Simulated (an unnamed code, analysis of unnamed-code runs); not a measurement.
## Charge state −1 of Ca_Al-Bi_N in AlN (P6_3mc)

Aim: the structure, spin and electronic states of Ca_Al-Bi_N in AlN (P6_3mc) with charge −1. The model is a cell of 72 host atoms with 1 Ca put on a site of the host and 1 Bi put on a site of the host.

Calculated with the unnamed code; plane-wave PAW DFT, PBE; relaxation and single points of a defect supercell at fixed charge in a uniform background.

## (1) Starting point

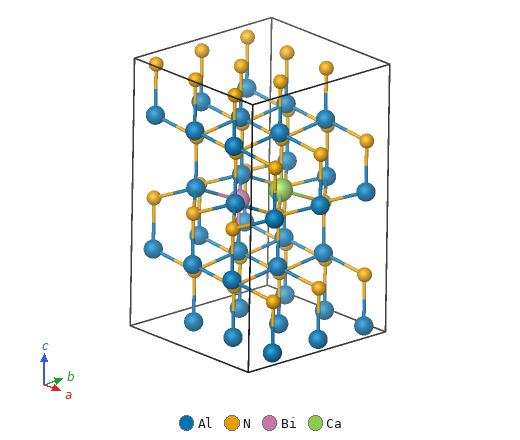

The cell as given, slightly off an axis (aluminium blue, nitrogen orange, bismuth pink, calcium green).

The cell holds 72 atoms: 35 Al, 35 N, 1 Bi and 1 Ca. Cell: a = 9.389 Å, b = 9.389 Å, c = 10.035 Å, α = 90.0°, β = 90.0°, γ = 120.0°. It derives from AlN (space group P6_3mc). Nearest the centre at fractional (0.333, 0.500, 0.470): Bi11 at 0.95 Å, Ca34 at 0.95 Å, Al9 at 2.39 Å, N40 at 2.39 Å, Al2 at 2.41 Å, N43 at 2.41 Å, N35 at 2.41 Å, Al10 at 2.41 Å. The cell carries charge −1.

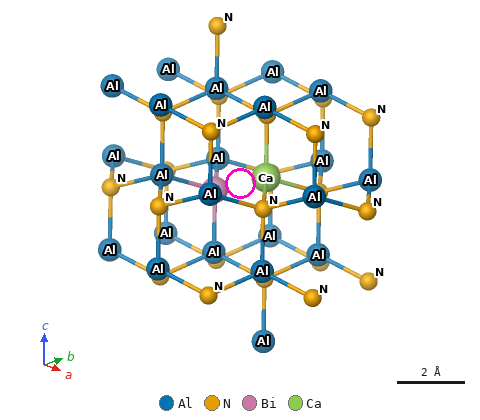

The atoms within 5 Å of the centre. A ring marks the centre wherever it is empty.

As a file:

```xyz
72
Lattice="9.3893 0.0000 0.0000 -4.6946 8.1313 0.0000 0.0000 0.0000 10.0348" Properties=species:S:1:pos:R:3 pbc="T T T"
Al    1.5649    0.9035    2.5049
Al    0.0000    1.8070    5.0136
N     1.5649    0.9035    4.4192
N     0.0000    1.8070    1.9104
Al    1.5649    0.9035    7.5223
Al    0.0000    1.8070   10.0310
N     1.5649    0.9035    9.4366
N     0.0000    1.8070    6.9279
Al    0.0000    3.6139    2.5049
Al   -1.5649    4.5174    5.0136
Bi    0.0000    3.6139    4.4192
N    -1.5649    4.5174    1.9104
Al    0.0000    3.6139    7.5223
Al   -1.5649    4.5174   10.0310
N     0.0000    3.6139    9.4366
N    -1.5649    4.5174    6.9279
Al   -1.5649    6.3244    2.5049
Al   -3.1298    7.2279    5.0136
N    -1.5649    6.3244    4.4192
N    -3.1298    7.2279    1.9104
Al   -1.5649    6.3244    7.5223
Al   -3.1298    7.2279   10.0310
N    -1.5649    6.3244    9.4366
N    -3.1298    7.2279    6.9279
Al    4.6946    0.9035    2.5049
Al    3.1298    1.8070    5.0136
N     4.6946    0.9035    4.4192
N     3.1298    1.8070    1.9104
Al    4.6946    0.9035    7.5223
Al    3.1298    1.8070   10.0310
N     4.6946    0.9035    9.4366
N     3.1298    1.8070    6.9279
Al    3.1298    3.6139    2.5049
Ca    1.5649    4.5174    5.0136
N     3.1298    3.6139    4.4192
N     1.5649    4.5174    1.9104
Al    3.1298    3.6139    7.5223
Al    1.5649    4.5174   10.0310
N     3.1298    3.6139    9.4366
N     1.5649    4.5174    6.9279
Al    1.5649    6.3244    2.5049
Al    0.0000    7.2279    5.0136
N     1.5649    6.3244    4.4192
N     0.0000    7.2279    1.9104
Al    1.5649    6.3244    7.5223
Al    0.0000    7.2279   10.0310
N     1.5649    6.3244    9.4366
N     0.0000    7.2279    6.9279
Al    7.8244    0.9035    2.5049
Al    6.2595    1.8070    5.0136
N     7.8244    0.9035    4.4192
N     6.2595    1.8070    1.9104
Al    7.8244    0.9035    7.5223
Al    6.2595    1.8070   10.0310
N     7.8244    0.9035    9.4366
N     6.2595    1.8070    6.9279
Al    6.2595    3.6139    2.5049
Al    4.6946    4.5174    5.0136
N     6.2595    3.6139    4.4192
N     4.6946    4.5174    1.9104
Al    6.2595    3.6139    7.5223
Al    4.6946    4.5174   10.0310
N     6.2595    3.6139    9.4366
N     4.6946    4.5174    6.9279
Al    4.6946    6.3244    2.5049
Al    3.1298    7.2279    5.0136
N     4.6946    6.3244    4.4192
N     3.1298    7.2279    1.9104
Al    4.6946    6.3244    7.5223
Al    3.1298    7.2279   10.0310
N     4.6946    6.3244    9.4366
N     3.1298    7.2279    6.9279
```

Screening for the image-charge correction: ε∞ = (4.49, 4.49, 4.72), ε0 = (8.15, 8.15, 9.65), computed on the host (DFPT, PBEsol, on the r2SCAN cell), and a cell off the functional's own equilibrium shifts the ionic part.

The cell's shortest repeat is 9.4 Å.

## (2) Relaxation, PBE

Each atom starts 0.05 Å or so off its site in a random direction: a symmetric start keeps its symmetry, and would miss off-centre moves and Jahn–Teller distortions. Forces are taken at the zone centre alone. The cell holds 1 electron more than the neutral one, with a uniform background that keeps it neutral on the whole.

Contents of qm1.relax_smeared/input.yaml:

```yaml
crystal:
  lattice:
    - [3.12975696, 3.0e-08, 0.0]
    - [-1.5648785, 2.71044902, 0.0]
    - [0.0, 0.0, 5.0174033]
  atoms:
    - { symbol: Al, position: [0.66666667, 0.33333333, 0.49923537] }
    - { symbol: Al, position: [0.33333333, 0.66666667, 0.99923537] }
    - { symbol: "N", position: [0.66666667, 0.33333333, 0.88076463] }
    - { symbol: "N", position: [0.33333333, 0.66666667, 0.38076463] }
  supercell: [3, 3, 2]
  defects:
    - { substitution: { at: 33, symbol: Ca } }
    - { substitution: { at: 10, symbol: Bi } }
total_charge: -1
basis:
  ecutwfc: 420
  xc_grid: 2
hamiltonian:
  xc: pbe
  pseudopotentials: { kind: paw, paw: { folder: soft_1 } }
kpoints:
  mp_grid: { grid: [1, 1, 1] }
scf:
  occupations: { method: fermi_dirac, width: 0.01 }
  max_iter: 80
output:
  forces: true
  charged_corrections:
    epsilon: [4.49, 4.49, 4.72]
    static_epsilon: [8.15, 8.15, 9.65]
    defect_position: [0.333333, 0.5, 0.47]
relax:
  f_tol: 0.01
  max_steps: 80
  random_displacement: { amplitude: 0.05, seed: 9303 }
checkpoint:
  write: "../qm1.relax_smeared.run"
  compress: false
  write_wavefunctions: true
  write_every: 100000
```

Run with:

```sh
> dft run input.yaml --threads 4 --pin off --max-ram 7536MiB --backend cpu --events-out ev --progress --plain --runs-dir out
```

Numbers of over 12 decimals in the logs are rounded to 6 here.

Output:

```text
[... repeated set-up lines and file paths are left out, and long positions are rounded to six places ...]
Engine: dft, aarch64-unknown-linux-gnu
Pseudopotentials: kind: paw
Pseudopotential: Al, paw, valence charge 3, recommended cutoff 420 eV (normal), soft_1/Al.paw
Pseudopotential: N, paw, valence charge 5, recommended cutoff 420 eV (normal), soft_1/N.paw
Pseudopotential: Bi, paw, valence charge 15, recommended cutoff 420 eV (normal), soft_1/Bi.paw
Pseudopotential: Ca, paw, valence charge 10, recommended cutoff 420 eV (normal), soft_1/Ca.paw
Functional definition: PBE
  parameter kappa = 0.804
  parameter beta = 0.066725
  exchange = pbe_x(kappa = kappa, mu = beta*pi^2/3)
  correlation = pbe_c(beta = beta)
Crystal: 72 atoms, lattice volume = 766.132 Å³
Basis set: ecut = 420 eV, 14913 PW (Γ), exchange–correlation on 128×128×144 points (8 copies of the dense FFT grid, shifted against one another)
Bands: 225, of which v1, the nominal top of the filled ones, is band 153 counted from 1 (152 counted from 0)
Symmetry: 1 space group operations
k-points: 1
Non-local potential: Al, projectors of the file, l = 0: 2, l = 1: 2, l = 2: 1
Non-local potential: N, projectors of the file, l = 0: 2, l = 1: 2, l = 2: 1
Non-local potential: Bi, projectors of the file, l = 0: 2, l = 1: 2, l = 2: 2, l = 3: 1
Non-local potential: Ca, projectors of the file, l = 0: 3, l = 1: 2, l = 2: 2
PAW form: soft (Blöchl's): semilocal exchange-correlation on the pseudo side does not see the compensation charge
PAW one-centre angular grid: Al, 110 points (default); XC on 64 Gauss nodes
PAW one-centre angular grid: N, 110 points (default); XC on 64 Gauss nodes
PAW one-centre angular grid: Bi, 590 points (default); XC on 64 Gauss nodes
PAW one-centre angular grid: Ca, 110 points (default); XC on 64 Gauss nodes
Initial density: superposition of atomic densities (chi_scale 0.1, normalization cell, long waves kept (reshape's long-wave potential 0.61 eV rms))
Initial wavefunctions: pseudopotential atomic-orbital guess
Functional: x = pbe(κ = 0.804, μ = 0.219515), c = pbe(β = 0.066725)
SCF iter   1: F=—  HF=-46580.389310 eV  |F-HF|=—  |Δ(HF+E_count)|=         —  Δρ=1.31e-1  dr2=2.13e2  ethr=3.10e-3  ⟨swp⟩=9.0  Hψ=1359  notcnv=0  defer=39
preconditioner: auto → Resta (q_TF=auto, 2.341 Å⁻¹)  ε∞=3.9  [insulator: Δε(μ)=1.556 eV  Ē_g=13.356 eV  σ=0.010 eV  W_gap=1.00  n_scr=162 (ndim 8)  ℏωp=22.8 eV  f_vac=0.000  D(μ)=0.00/eV (n_scr^D=0)  ε∞_Penn≈3.9]
SCF iter   2: F=—  HF=-46528.389717 eV  |F-HF|=—  |Δ(HF+E_count)|=    5.20e1  Δρ=5.64e-2  dr2=4.04e1  ethr=3.10e-3  ⟨swp⟩=4.0  Hψ=424  notcnv=0  defer=67
SCF iter   3: F=—  HF=-46518.273508 eV  |F-HF|=—  |Δ(HF+E_count)|=    1.01e1  Δρ=1.93e-2  dr2=4.78e0  ethr=3.10e-3  ⟨swp⟩=3.0  Hψ=412  notcnv=0  defer=68
SCF iter   4: F=—  HF=-46517.311855 eV  |F-HF|=—  |Δ(HF+E_count)|=   9.62e-1  Δρ=5.53e-3  dr2=4.46e-1  ethr=1.56e-3  ⟨swp⟩=5.0  Hψ=272  notcnv=0  defer=68
SCF iter   5: F=—  HF=-46517.238756 eV  |F-HF|=—  |Δ(HF+E_count)|=   7.31e-2  Δρ=1.70e-3  dr2=3.28e-2  ethr=1.46e-4  ⟨swp⟩=5.0  Hψ=413  notcnv=0  defer=68
SCF iter   6: F=—  HF=-46517.235796 eV  |F-HF|=—  |Δ(HF+E_count)|=   2.96e-3  Δρ=3.49e-4  dr2=1.33e-3  ethr=1.07e-5  ⟨swp⟩=6.0  Hψ=280  notcnv=0  defer=68
SCF iter   7: F=—  HF=-46517.236224 eV  |F-HF|=—  |Δ(HF+E_count)|=   4.28e-4  Δρ=8.82e-5  dr2=7.73e-5  ethr=4.35e-7  ⟨swp⟩=2.0  Hψ=381  notcnv=0  defer=68
SCF iter   8: F=—  HF=-46517.236228 eV  |F-HF|=—  |Δ(HF+E_count)|=   3.88e-6  Δρ=2.06e-5  dr2=3.51e-6  ethr=2.53e-8  ⟨swp⟩=2.0  Hψ=310  notcnv=0  defer=68
SCF iter   9: F=-46517.236228 eV  HF=-46517.236228 eV  |F-HF|=9.92e-8  |Δ(HF+E_count)|=   2.89e-7  Δρ=5.88e-6  dr2=2.83e-7  ethr=8.17e-10  ⟨swp⟩=4.0  Hψ=682  notcnv=0
SCF 1 converged in 9 iterations: F = -46517.236228 eV  dr2 = 2.83e-7
  greatest PAW one-centre occupation: 0.996 electrons in one spin orbital (limit 2), on the Ca atom at site 33 (counted from 0), in its partial waves of l = 0
relax step   1: F+E_penalty+E_count = -46517.23622802 eV  Δ(F+E_penalty+E_count) = +0.000e0 eV  max|allowed force component| = 2.228e1 eV/Å  Δτ_max = 0.0000 Å  (9 SCF iters, dr2 threshold 2.50e-6 eV, accepted)
[... the SCF cycles and remarks between the steps are left out from here to the last step ...]
relax step   2: F+E_penalty+E_count = -46530.28476423 eV  Δ(F+E_penalty+E_count) = -1.305e1 eV  max|allowed force component| = 9.739e0 eV/Å  Δτ_max = 0.1950 Å  (6 SCF iters, dr2 threshold 1.00e-4 eV, accepted)
relax step   3: F+E_penalty+E_count = -46538.51040853 eV  Δ(F+E_penalty+E_count) = -8.226e0 eV  max|allowed force component| = 3.716e0 eV/Å  Δτ_max = 0.1948 Å  (6 SCF iters, dr2 threshold 1.00e-4 eV, accepted)
relax step   4: F+E_penalty+E_count = -46540.95893564 eV  Δ(F+E_penalty+E_count) = -2.449e0 eV  max|allowed force component| = 1.570e0 eV/Å  Δτ_max = 0.2000 Å  (6 SCF iters, dr2 threshold 1.00e-4 eV, accepted)
relax step   5: F+E_penalty+E_count = -46541.70079230 eV  Δ(F+E_penalty+E_count) = -7.419e-1 eV  max|allowed force component| = 6.259e-1 eV/Å  Δτ_max = 0.1977 Å  (6 SCF iters, dr2 threshold 1.00e-4 eV, accepted)
relax step   6: F+E_penalty+E_count = -46542.00208543 eV  Δ(F+E_penalty+E_count) = -3.013e-1 eV  max|allowed force component| = 8.654e-1 eV/Å  Δτ_max = 0.2000 Å  (6 SCF iters, dr2 threshold 6.23e-5 eV, accepted)
relax step   7: F+E_penalty+E_count = -46542.11074826 eV  Δ(F+E_penalty+E_count) = -1.087e-1 eV  max|allowed force component| = 4.228e-1 eV/Å  Δτ_max = 0.1847 Å  (6 SCF iters, dr2 threshold 1.00e-4 eV, accepted)
relax step   8: F+E_penalty+E_count = -46542.12707802 eV  Δ(F+E_penalty+E_count) = -1.633e-2 eV  max|allowed force component| = 1.327e-1 eV/Å  Δτ_max = 0.0345 Å  (5 SCF iters, dr2 threshold 4.27e-5 eV, accepted)
relax step   9: F+E_penalty+E_count = -46542.13346602 eV  Δ(F+E_penalty+E_count) = -6.388e-3 eV  max|allowed force component| = 5.491e-2 eV/Å  Δτ_max = 0.0203 Å  (5 SCF iters, dr2 threshold 1.74e-6 eV, accepted)
relax step  10: F+E_penalty+E_count = -46542.13380785 eV  Δ(F+E_penalty+E_count) = -3.418e-4 eV  max|allowed force component| = 9.418e-3 eV/Å  Δτ_max = 0.0056 Å  (5 SCF iters, dr2 threshold 2.97e-7 eV, accepted)
iter 1 solved again at ethr=5.35e-11 eV; its pass at ethr=3.10e-3 eV (dr2=1.64e-7 eV) is discarded
SCF iter   1: F=—  HF=-46542.133668 eV  |F-HF|=—  |Δ(HF+E_count)|=         —  Δρ=6.45e-6  dr2=1.98e-7  ethr=5.35e-11  ⟨swp⟩=3.0  Hψ=740  notcnv=0  defer=58
SCF iter   2: F=—  HF=-46542.133808 eV  |F-HF|=—  |Δ(HF+E_count)|=   1.40e-4  Δρ=3.74e-6  dr2=7.56e-8  ethr=3.27e-11  ⟨swp⟩=2.0  Hψ=796  notcnv=0
SCF iter   3: F=-46542.133808 eV  HF=-46542.133808 eV  |F-HF|=1.23e-9  |Δ(HF+E_count)|=  7.49e-10  Δρ=2.47e-6  dr2=2.96e-8  ethr=2.47e-11  ⟨swp⟩=2.0  Hψ=495  notcnv=0
SCF 11 converged in 3 iterations: F = -46542.133808 eV  dr2 = 2.96e-8
relax step  11: F+E_penalty+E_count = -46542.13380785 eV  Δ(F+E_penalty+E_count) = -5.224e-9 eV  max|allowed force component| = 9.382e-3 eV/Å  Δτ_max = 0.0000 Å  (3 SCF iters, accepted)
NSCF: frozen V_eff on 1 k-points
the band table was solved once a step of the walk had ended and its energy, with any forces and stress, was formed, with the checks that follow a solve (1055 applications of the Hamiltonian). They found nothing against the state; [...]
SCF converged after 3 iterations
Free energy (F): -46542.133808 eV
Harris-Foulkes:  -46542.133808 eV  (|F-HF|=1.23e-9)
Internal energy: -46542.133808 eV  (E = F + TS)
E sigma→0 (E₀):  -46542.133808 eV
Fermi energy:    10.752988 eV
--- Per-component energies (eV) ---
  E_band       = 461.972398
  E_kinetic    = 6056.225707
  E_local      = -9607.398744  (includes V_loc(G=0)·N_el)
  E_nonlocal   = 2059.494972
  E_hartree    = 3617.897662
  E_xc         = -3766.854475
  E_vxc        = -4062.188876  (∫ρ·V_xc dr)
  E_paw        = -32461.434771  (= ΣΔE_a)
  E_vpaw       = -1219.985266  (= ΣTr[D̂ρ^β])
  E_aug_tail   = 0.031283  (compensation charges beyond the density's cutoff)
  E_ewald      = -12440.095441
  E_smearing   = -0.000000  (= −TS)
  E_closure    = -0.000000  (closes the sum)
  E_deformation_potential = -17.623630  (in the stress; not in F)
  Σ components = -46542.133808   (vs F -46542.133808, Δ=0.00e0)
--- Forces (eV/Å), atoms counted from 1 ---
  atom   1  Al     0.00010181     0.00030741    -0.00061749
  atom   2  Al     0.00021187    -0.00484702     0.00255391
  [... 6 atoms left out ...]
  atom   9  Al    -0.00005908    -0.00002087    -0.00093313
  atom  10  Al    -0.00414283     0.00254562     0.00245423
  atom  11  Bi    -0.00046809    -0.00015566    -0.00569264
  [... 1 atom left out ...]
  atom  13  Al     0.00102540     0.00045977     0.00387248
  [... 20 atoms left out ...]
  atom  34  Ca     0.00323008     0.00177674     0.00938506
  atom  35  N      0.00181314    -0.00147284    -0.00402597
  atom  36  N     -0.00024299    -0.00021978     0.00354770
  [... 3 atoms left out ...]
  atom  40  N      0.00146265     0.00125158     0.00176046
  [... 2 atoms left out ...]
  atom  43  N     -0.00035782     0.00221494    -0.00405084
  [... 29 atoms left out ...]
  max |Σ_I F_I| component: 1.99e-4 eV/Å
--- Charged-cell corrections in eV (Makov–Payne, q = -1.000 e, ε = [8.150, 8.150, 9.650]) ---
  F (periodic)     = -46542.133808  (uncorrected; the corrections below are reported, never added to it)
  E_corr1          = +0.260789  (monopole, q²α_M/2ε̄L, of the cell on which ε is isotropic)
  F Makov-Payne    = -46541.873018  (F + E_corr1; no measured alignment; for a localised charge, not one spread in a band: unchecked)
  no potential alignment in this run, which stands beside a crystal: run the host's input off dft write-host-input, and read the two finished runs by dft place-levels (neither reads a slab, a wire or a sheet, whose cell leaves a vacuum)
--- Band table (eV) ---
  k-point 0: bands = ["-29.5754", "-11.7116", "-11.5093", "-11.4943", [... 217 left out ...] "17.7321", "17.7666", "17.9076", "17.9714"]
--- Relaxed structure (11 steps of the walk, 11 accepted, 0 SCFs on fresh bases) ---
  F+E_penalty+E_count = -46542.13380785 eV   max|allowed force component| = 9.382e-3 eV/Å
  atoms:
    - { symbol: Al, position: [0.216869, 0.108979, 0.249983] }
    - { symbol: Al, position: [0.101236, 0.196402, 0.515274] }
    [... 6 atoms left out ...]
    - { symbol: Al, position: [0.227263, 0.446123, 0.182706] }
    - { symbol: Al, position: [0.101238, 0.569820, 0.515274] }
    - { symbol: Bi, position: [0.276543, 0.470762, 0.431959] }
    [... 1 atom left out ...]
    - { symbol: Al, position: [0.217180, 0.441083, 0.749226] }
    [... 20 atoms left out ...]
    - { symbol: Ca, position: [0.562767, 0.613875, 0.549734] }
    - { symbol: N, position: [0.580481, 0.426315, 0.425707] }
    - { symbol: N, position: [0.459818, 0.562400, 0.163248] }
    [... 3 atoms left out ...]
    - { symbol: N, position: [0.446837, 0.555909, 0.758121] }
    [... 2 atoms left out ...]
    - { symbol: N, position: [0.580479, 0.819147, 0.425707] }
    [... 29 atoms left out ...]
```

The job ended after 37 s (4 threads of Arm Neoverse V2, shared host; peak memory 0.92 GiB; 2.2 min of CPU time).

The steps of the relaxation:

```
step  energy less that of the first step (eV)  largest force component (eV/Å)
   1                                   0.0000                         22.2799
   2                                 -13.0485                          9.7390
   3                                 -21.2742                          3.7161
   4                                 -23.7227                          1.5698
   5                                 -24.4646                          0.6259
   6                                 -24.7659                          0.8654
   7                                 -24.8745                          0.4228
   8                                 -24.8908                          0.1327
   9                                 -24.8972                          0.0549
  10                                 -24.8976                          0.0094
  11                                 -24.8976                          0.0094
```

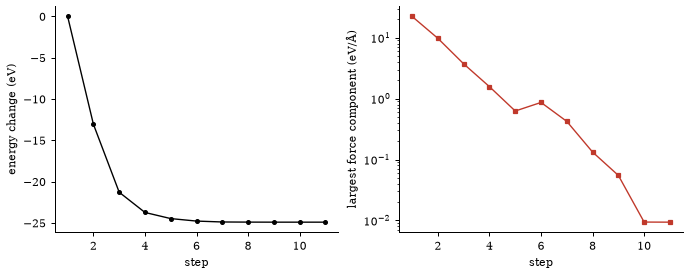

Energy and largest force along the relaxation.

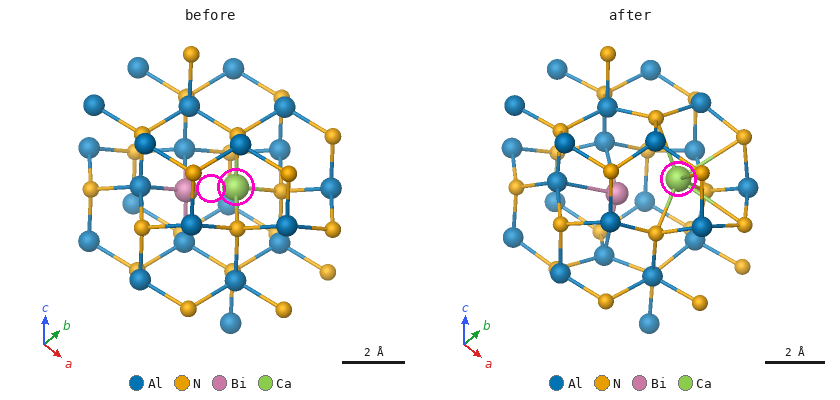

Before and after: the atoms that start within 5 Å of the centre. Ca34, which moves most, is ringed if it is among them. A ring with no atom in it marks the empty centre.

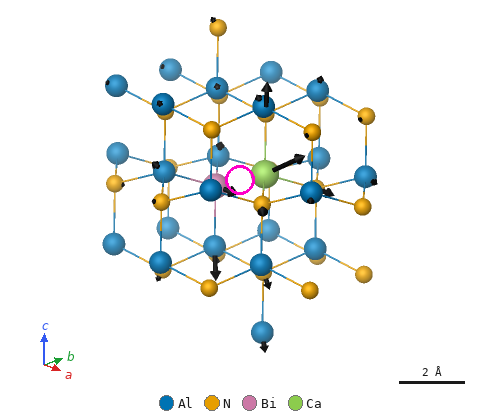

Displacements in the relaxation from the typed sites near the centre, exaggerated, the mean shift taken out; the longest in the cell stands for 1.09 Å. A ring marks the centre wherever it is empty.

The atoms that moved most (Å, from the sites as typed, ahead of the random displacement, the mean shift of all atoms taken out):

```
atom     dx      dy      dz  length
Ca34  0.835   0.482   0.501   1.087
 N40  0.019   0.011   0.678   0.678
 Al9  0.037   0.022  -0.673   0.675
Bi11  0.384   0.222  -0.086   0.452
 N35  0.317  -0.139  -0.149   0.377
 N43  0.038   0.344  -0.149   0.377
 N36  0.110   0.064  -0.274   0.302
Al38  0.046   0.027  -0.297   0.302
```

The largest force component ends at 0.0094 eV/Å, within the tolerance of 0.01 eV/Å. The energy fell by 24.90 eV, counted from the randomly displaced start.

Neighbours of the ideal centre at the end:

```
atom  distance (Å)
Bi11         0.599
Ca34         2.030
Al10         2.610
 Al2         2.621
 N43         2.758
 N35         2.769
Al13         2.957
 Al9         3.009
 N40         3.035
```

(Continued in part 2 of 2.)

[Logs are printed without paths, hosts, clocks, repeated set-up lines and the standing remarks that a program may print on its own settings, such as how far it seeks lower states.]

[Hosts, paths, dates, database ids (printed as entryN), source tags and the programs' standing remarks are cut or masked in the printed files.]

[A defect's name tells the site on which it was built; relaxed atoms can leave that site.]

[For some hosts the program warned that the k-mesh of the response run may be too coarse for force constants and the static dielectric constant; such warnings are not shown here.]
